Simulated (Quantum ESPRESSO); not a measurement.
# Infrared lines of LiF

Griceite (LiF) in the cubic space group Fm3̄m, a = 4.066 Å. The modes were computed with PBE in Quantum ESPRESSO (a plane-wave cutoff of 748 eV and 12 × 12 × 12 k-points), at the computed lattice constants. Each line is drawn with a width of 8 cm⁻¹, chosen for the plot; the lines are those of transverse modes, and the longitudinal ones of polar modes lie higher.

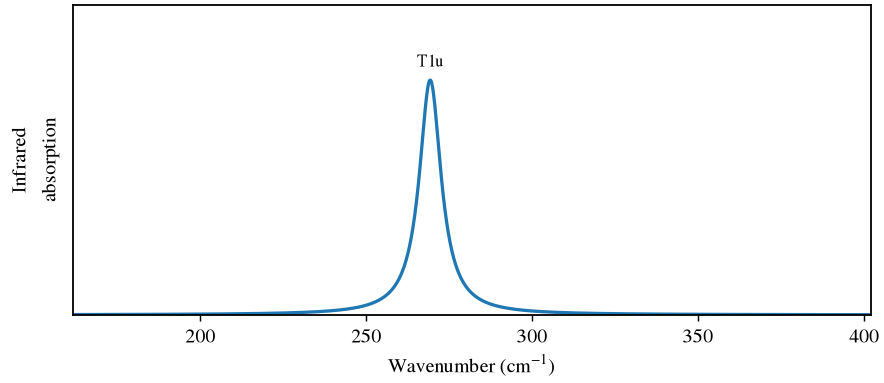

With two atoms in the primitive cell there are 3 optical modes. The two transverse ones lie at 269.4 cm⁻¹; the longitudinal one is lifted by its electric field.

Measured cost of this study's runs, whether or not they are used above (PBE, LiF, 2 atoms, k-mesh 12×12×12, cutoff 55 Ry), on shared hosts:

| program | run | hardware | wall time |
| --- | --- | --- | --- |
| Quantum ESPRESSO's pw.x | SCF | 4 MPI ranks of Arm Neoverse V2 | 2.3 s |
| Quantum ESPRESSO's ph.x | phonons by linear response | 4 MPI ranks of Arm Neoverse V2 | 23 s |
| Quantum ESPRESSO's dynmat.x | zone-centre modes, IR and Raman | 1 thread of Arm Neoverse V2 | 0.45 s |

Each time is that of one step. Some steps read the files of earlier runs, which need not all be listed here.

[This study's Quantum ESPRESSO runs used version 7.5.]
